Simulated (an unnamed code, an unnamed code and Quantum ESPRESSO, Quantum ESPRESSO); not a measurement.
# Fe: trends of the computed U

Linear response gives U from how a shell's filling answers a small shift of its potential. The runs below do this for Fe.

Calculated with the unnamed code and Quantum ESPRESSO 7.5; functionals named at each step; plane waves, collinear spin, no spin–orbit coupling.

The database entry behind the starting cell differs from later determinations by our own check (an axis about 0.7 % long against later determinations), so it need not match the best structure at ambient conditions.

## Step 1: Starting point

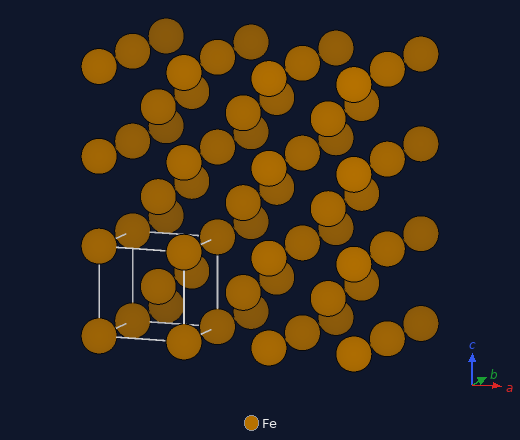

The cell as given, slightly off an axis (iron orange). 3×2×3 cells are drawn. This picture shows the conventional cell, with its axes. Some periodic images of atoms are drawn too.

## Step 2: Choosing the state

The response depends on the magnetic state, so a state is chosen first.

3 starts were run under PBE, Quantum ESPRESSO with GBRV potentials; the lowest per atom is taken, and its run is shown. Energies are taken at zero occupation width.

pw.in reads:

```
&control
  calculation = 'scf'
  prefix = 'pw'
  outdir = './tmp/'
  pseudo_dir = './pseudo/'
  verbosity = 'low'
/
&system
  ibrav = 0
  nat = 1
  ntyp = 1
  ecutwfc = 45
  ecutrho = 360
  nbnd = 17
  occupations = 'smearing'
  smearing = 'fd'
  degauss = 0.00734986
  nspin = 2
  starting_magnetization(1) = 0.1750
/
&electrons
  conv_thr = 2.5e-09
  electron_maxstep = 120
  mixing_beta = 0.3
  mixing_mode = 'plain'
/
ATOMIC_SPECIES
  Fe 55.8450 Fe.upf
CELL_PARAMETERS angstrom
  -1.44300000 1.44300000 1.44300000
  1.44300000 -1.44300000 1.44300000
  1.44300000 1.44300000 -1.44300000
ATOMIC_POSITIONS crystal
  Fe 0.00000000 0.00000000 0.00000000
K_POINTS automatic
  18 18 18 0 0 0
```

Run with:

```
$ OMP_NUM_THREADS=1 mpirun -n 4 pw.x -nk 4 -in pw.in > pw.out
```

The log of the run:

```text
Program PWSCF v.7.5 starts
[...]
unit-cell volume          =      81.1065 (a.u.)^3
     number of atoms/cell      =            1
[...]
number of electrons       =        16.00
     number of Kohn-Sham states=           17
     kinetic-energy cutoff     =      45.0000  Ry
     charge density cutoff     =     360.0000  Ry
     scf convergence threshold =      2.5E-09
[...]
Exchange-correlation=  SLA  PW   PBX  PBC
[...]
atomic species   magnetization
[...]
48 Sym. Ops., with inversion, found
[...]
number of k points=   195  Fermi-Dirac smearing, width (Ry)=  0.0073
[...]
iteration #  1     ecut=    45.00 Ry     beta= 0.30
[...]
total energy              =    -249.84166374 Ry
     estimated scf accuracy    <       2.42602870 Ry
     total magnetization       =     1.98 Bohr mag/cell
     absolute magnetization    =     1.98 Bohr mag/cell
     iteration #  2     ecut=    45.00 Ry     beta= 0.30
[...]
total energy              =    -250.33186399 Ry
     estimated scf accuracy    <       0.06205104 Ry
     total magnetization       =     2.49 Bohr mag/cell
     absolute magnetization    =     2.52 Bohr mag/cell
     iteration #  3     ecut=    45.00 Ry     beta= 0.30
[...]
total energy              =    -250.34544385 Ry
     estimated scf accuracy    <       0.00363848 Ry
     total magnetization       =     2.38 Bohr mag/cell
     absolute magnetization    =     2.44 Bohr mag/cell
[...]
total energy              =    -250.34688481 Ry
[...]
iteration # 11     ecut=    45.00 Ry     beta= 0.30
[...]
total energy              =    -250.34688482 Ry
     estimated scf accuracy    <       0.00000003 Ry
     total magnetization       =     2.36 Bohr mag/cell
     absolute magnetization    =     2.50 Bohr mag/cell
     iteration # 12     ecut=    45.00 Ry     beta= 0.30
[...]
Magnetic moment per site  (integrated on atomic sphere of radius R)
     atom   1 (R=0.413)  charge= 14.4346  magn=  2.4183
     End of self-consistent calculation
     Number of k-points >= 100: set verbosity='high' to print the bands.
     the Fermi energy is    16.9725 ev
!    total energy              =    -250.34688483 Ry
     estimated scf accuracy    <          2.6E-10 Ry
     smearing contrib. (-TS)   =      -0.00258942 Ry
     internal energy E=F+TS    =    -250.34429541 Ry
     The total energy is F=E-TS. E is the sum of the following terms:
     one-electron contribution =    -118.55011808 Ry
     hartree contribution      =      68.23664735 Ry
     xc contribution           =     -29.20454329 Ry
     ewald contribution        =    -170.82628139 Ry
     total magnetization       =     2.36 Bohr mag/cell
     absolute magnetization    =     2.50 Bohr mag/cell
     convergence has been achieved in  12 iterations
=------------------------------------------------------------------------------=
   JOB DONE.
=------------------------------------------------------------------------------=
```

Run time: 11 s. Hardware: 4 MPI ranks of Intel Xeon 6975P-C (Granite Rapids), shared host; peak memory 0.31 GiB.

| start | atoms | final state | energy (meV an atom) |
| --- | --- | --- | --- |
| parallel + | 1 | ferromagnetic | 0.0 |
| compensated q=(1/2,1/2,1/2) +− | 2 | antiferromagnetic | 483.9 |
| compensated q=(0,0,1/2) +− | 2 | antiferromagnetic | 230.4 |

Spin moment in the sphere by atom:

| atom | spin moment in the sphere (μB) |
| --- | --- |
| Fe1 | 2.42 |

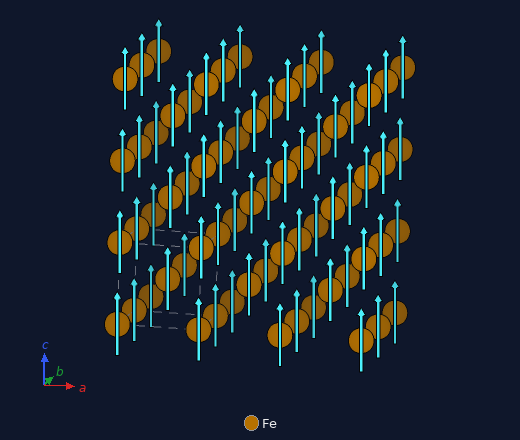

Spin moment in the sphere as arrows, the longest 2.42 μB. Up and down stand for the sign. Arrows give size and sign along the axis of quantisation, drawn up and down the page. 3×2×3 conventional cells are drawn. Some periodic images of atoms are drawn too.

## Step 3: Reference state for the response (PBE, q = 0 alone, QE, GBRV)

The response needs a tightly converged ground state with the Hubbard machinery on and a vanishing or chosen U.

The potential files are GBRV's for PBE; pw.x takes the functional from them.

pw.in, as its differences from that of step 2:

```diff
@@ -18,6 +18,6 @@
   nspin = 2
-  starting_magnetization(1) = 0.1750
+  starting_magnetization(1) = 0.1688
 /
 &electrons
-  conv_thr = 2.5e-09
+  conv_thr = 2.5e-12
   electron_maxstep = 120
@@ -35,2 +35,4 @@
 K_POINTS automatic
-  18 18 18 0 0 0
+  12 12 12 0 0 0
+HUBBARD {ortho-atomic}
+U Fe-3d 1e-08
```

The log of the run:

```text
[banner, memory and clock lines left out]
Program PWSCF v.7.5 starts
[...]
unit-cell volume          =      81.1065 (a.u.)^3
     number of atoms/cell      =            1
[...]
number of electrons       =        16.00
     number of Kohn-Sham states=           17
     kinetic-energy cutoff     =      45.0000  Ry
     charge density cutoff     =     360.0000  Ry
     scf convergence threshold =      2.5E-12
[...]
Exchange-correlation=  SLA  PW   PBX  PBC
[...]
Hubbard projectors: ortho-atomic
     Hubbard parameters of DFT+U (Dudarev formulation) in eV:
[...]
atomic species   magnetization
[...]
48 Sym. Ops., with inversion, found
[...]
number of k points=    72  Fermi-Dirac smearing, width (Ry)=  0.0073
[...]
Number of occupied Hubbard levels =    5.0000
     Atomic wfc used for Hubbard projectors are orthogonalized
[...]
iteration #  1     ecut=    45.00 Ry     beta= 0.30
[...]
Number of occupied Hubbard levels =    5.2889
     total energy              =    -249.84029512 Ry
     estimated scf accuracy    <       2.42801736 Ry
     total magnetization       =     1.96 Bohr mag/cell
     absolute magnetization    =     1.96 Bohr mag/cell
     iteration #  2     ecut=    45.00 Ry     beta= 0.30
[...]
total energy              =    -250.33233501 Ry
     estimated scf accuracy    <       0.06168451 Ry
[...]
absolute magnetization    =     2.50 Bohr mag/cell
     iteration # 14     ecut=    45.00 Ry     beta= 0.30
[...]
Magnetic moment per site  (integrated on atomic sphere of radius R)
     atom   1 (R=0.413)  charge= 14.4349  magn=  2.4160
     End of self-consistent calculation
     =================== HUBBARD OCCUPATIONS ===================
     ------------------------ ATOM    1 ------------------------
     Tr[ns(  1)] (up, down, total) =   4.44157  1.91011  6.35168
     Atomic magnetic moment for atom   1 =   2.53146
     SPIN  1
     eigenvalues:
       0.865  0.865  0.865  0.923  0.923
     eigenvectors (columns):
      -0.000 -0.000 -0.000  0.495 -0.869
      -0.289  0.670 -0.684 -0.000  0.000
[...]
occupation matrix ns (before diag.):
[...]
SPIN  2
     eigenvalues:
[...]
eigenvectors (columns):
[...]
occupation matrix ns (before diag.):
[...]
0.000  0.000  0.000  0.277 -0.000
       0.000  0.000  0.000 -0.000  0.452
     Number of occupied Hubbard levels =    6.3517
     Number of k-points >= 100: set verbosity='high' to print the bands.
     the Fermi energy is    16.9895 ev
!    total energy              =    -250.34708230 Ry
     estimated scf accuracy    <          1.4E-12 Ry
     smearing contrib. (-TS)   =      -0.00224290 Ry
     internal energy E=F+TS    =    -250.34483941 Ry
     The total energy is F=E-TS. E is the sum of the following terms:
     one-electron contribution =    -118.55292934 Ry
     hartree contribution      =      68.23902189 Ry
     xc contribution           =     -29.20465056 Ry
     ewald contribution        =    -170.82628139 Ry
     Hubbard energy            =       0.00000000 Ry
     total magnetization       =     2.35 Bohr mag/cell
     absolute magnetization    =     2.50 Bohr mag/cell
     convergence has been achieved in  14 iterations
```

It took 6.3 s on 4 MPI ranks; peak memory 0.29 GiB; 25 s of CPU time.

This step gave:

- magnetization: 2.35 μB
- final state: ferromagnetic
- largest moment: 2.416 μB

## Step 4: PBE, q = 0 alone, QE, GBRV

The cheapest recipe shifts the site in the one cell. hp.x does this by perturbation theory on a saved ground state with a vanishing U.

hp.in reads:

```
&inputhp
  prefix = 'pw'
  outdir = './tmp/'
  nq1 = 1, nq2 = 1, nq3 = 1
  conv_thr_chi = 1.0e-06
  iverbosity = 2
/
```

Run with:

```
$ OMP_NUM_THREADS=1 mpirun -n 4 hp.x -nk 4 -in hp.in > hp.out
```

The log of the run:

```text
[banner, memory and clock lines left out]
Program HP v.7.5 starts
[...]
Calculation of Hubbard parameters using the HP code based on DFPT
[...]
Exchange-correlation= PBE
[...]
unit-cell volume          =       81.1065 (a.u.)^3
     number of atoms/cell      =             1
[...]
Input Hubbard parameters (in eV):
[...]
The grid of q-points ( 1, 1, 1)  (  1 q-points ) :
[...]
Calculation for q #   1 = (   0.0000000   0.0000000   0.0000000 )
[...]
G cutoff =  203.4204  (   9405 G-vectors)     FFT grid: ( 30, 30, 30)
     G cutoff =  101.7102  (   3319 G-vectors)  smooth grid: ( 24, 24, 24)
[...]
Atomic wfc used for the projector on the Hubbard manifold are orthogonalized
[...]
atom #  1   q point #   1   iter #   1
[...]
chi:   1  -0.2129206912
[...]
atom #  1   q point #   1   iter #   2
[...]
chi:   1  -0.0673011216   residue:    0.1456195696
[...]
atom #  1   q point #   1   iter #   3
[...]
chi:   1  -0.1033849905   residue:    0.0360838689
[...]
atom #  1   q point #   1   iter #   4
[...]
chi:   1  -0.1009914031   residue:    0.0023935874
[...]
atom #  1   q point #   1   iter #   5
[...]
chi:   1  -0.1010203074   residue:    0.0000289043
[...]
atom #  1   q point #   1   iter #   6
[...]
chi:   1  -0.1015283879   residue:    0.0005080806
[...]
atom #  1   q point #   1   iter #   7
[...]
chi:   1  -0.1015231008   residue:    0.0000052871
[...]
atom #  1   q point #   1   iter #   8
[...]
chi:   1  -0.1015296217   residue:    0.0000065209
[...]
atom #  1   q point #   1   iter #   9
[...]
chi:   1  -0.1015325785   residue:    0.0000029568
[...]
atom #  1   q point #   1   iter #  10
[...]
chi:   1  -0.1015366095   residue:    0.0000040310
[...]
atom #  1   q point #   1   iter #  11
[...]
chi:   1  -0.1015373854   residue:    0.0000007760
[...]
CONVERGENCE HAS BEEN REACHED
[...]
q #   1 =  0.000000000   0.000000000   0.000000000
     Post-processing calculation of Hubbard parameters ...
[...]
```

Elapsed: 9.4 s, on 4 MPI ranks; peak memory 0.3 GiB; 37 s of CPU time.

Site by site:

| site | electrons | χ₀ (1/eV) | χ (1/eV) | U (eV) |
| --- | --- | --- | --- | --- |
| Fe (site 1 of hp.x) | 6.352 | -0.2129 | -0.1015 | 5.15 |

For Fe the on-site elements alone give 1/χ₀ − 1/χ = 5.15 eV, and the program reports 5.15 eV from the full matrices.

Hubbard_parameters.dat:

```text
=-------------------------------------------------------------------------------=

                                 Hubbard U parameters:

       site n.  type  label  spin  new_type  new_label  manifold  Hubbard U (eV)
         1        1   Fe       1      1         Fe         3d       5.1520

  =-------------------------------------------------------------------------------=

          chi0 matrix :
   -0.212921

          chi matrix :
   -0.101537

        chi0^{-1} matrix :
   -4.696584

        chi^{-1} matrix :
   -9.848589

         Hubbard matrix :
    5.152005
```

U on Fe is 5.15 eV. All images of the site are shifted together here, so the value is not converged.

The response is measured on a state that is ferromagnetic, 2.4 μB.

## Step 5: SCF at the computed U (PBE+U (5.15 eV, computed), QE, GBRV)

A last run at the computed value shows what it does to the state.

pw.in, as its differences from that of step 3:

```diff
@@ -21,3 +21,3 @@
 &electrons
-  conv_thr = 2.5e-12
+  conv_thr = 2.5e-09
   electron_maxstep = 120
@@ -37,2 +37,2 @@
 HUBBARD {ortho-atomic}
-U Fe-3d 1e-08
+U Fe-3d 5.15
```

Run with:

```
$ OMP_NUM_THREADS=1 mpirun -n 4 pw.x -nk 4 -in pw.in > pw.out
```

The log of the run:

```text
[banner, memory and clock lines left out]
Program PWSCF v.7.5 starts
[...]
unit-cell volume          =      81.1065 (a.u.)^3
     number of atoms/cell      =            1
[...]
number of electrons       =        16.00
     number of Kohn-Sham states=           17
     kinetic-energy cutoff     =      45.0000  Ry
     charge density cutoff     =     360.0000  Ry
[...]
The total energy is F=E-TS. E is the sum of the following terms:
     one-electron contribution =    -118.59477461 Ry
     hartree contribution      =      68.43728969 Ry
     xc contribution           =     -29.33043418 Ry
     ewald contribution        =    -170.82628139 Ry
     Hubbard energy            =       0.22866879 Ry
     total magnetization       =     2.93 Bohr mag/cell
     absolute magnetization    =     3.30 Bohr mag/cell
     convergence has been achieved in  13 iterations
[key lines of the parts left out:]
!    total energy              =    -250.08807196 Ry
the Fermi energy is    17.6464 ev
```

It took 5.3 s on 4 MPI ranks; peak memory 0.29 GiB.

Read from the output:

```yaml
magnetization: 2.93 μB
final_state: ferromagnetic
largest_moment: 3.107 μB
```

## Step 6: Reference state for the response (PBE, q-mesh 3×3×3, QE, GBRV)

The response needs a tightly converged ground state with the Hubbard machinery on and a vanishing or chosen U.

pw.in, as its differences from that of step 5:

```diff
@@ -21,3 +21,3 @@
 &electrons
-  conv_thr = 2.5e-09
+  conv_thr = 2.5e-12
   electron_maxstep = 120
@@ -37,2 +37,2 @@
 HUBBARD {ortho-atomic}
-U Fe-3d 5.15
+U Fe-3d 1e-08
```

The log of the run:

```text
[banner, memory and clock lines left out]
Program PWSCF v.7.5 starts
[...]
unit-cell volume          =      81.1065 (a.u.)^3
     number of atoms/cell      =            1
[...]
number of electrons       =        16.00
     number of Kohn-Sham states=           17
     kinetic-energy cutoff     =      45.0000  Ry
     charge density cutoff     =     360.0000  Ry
[...]
The total energy is F=E-TS. E is the sum of the following terms:
     one-electron contribution =    -118.55292934 Ry
     hartree contribution      =      68.23902189 Ry
     xc contribution           =     -29.20465056 Ry
     ewald contribution        =    -170.82628139 Ry
     Hubbard energy            =       0.00000000 Ry
     total magnetization       =     2.35 Bohr mag/cell
     absolute magnetization    =     2.50 Bohr mag/cell
     convergence has been achieved in  14 iterations
[key lines of the parts left out:]
!    total energy              =    -250.34708230 Ry
the Fermi energy is    16.9895 ev
```

Wall time 5.7 s (4 MPI ranks); peak memory 0.29 GiB.

Numbers from this step:

| Property | Result |
| --- | --- |
| magnetization | 2.35 μB |
| final state | ferromagnetic |
| largest moment | 2.416 μB |

(Part 1 of 3 ends here.)

[Logs and program files are shortened in this print: banners, set-up blocks, solver, clock and traceback lines can be left out without a mark of their own.]

[Logs are printed without paths, hosts, clocks, repeated set-up lines and the standing remarks that a program may print on its own settings, such as how far it seeks lower states.]

[Hosts, paths, dates, database ids (printed as entryN), source tags and the programs' standing remarks are cut or masked in the printed files.]

[Where a cell is said to come from a database of computed structures, the database is the Materials Project.]
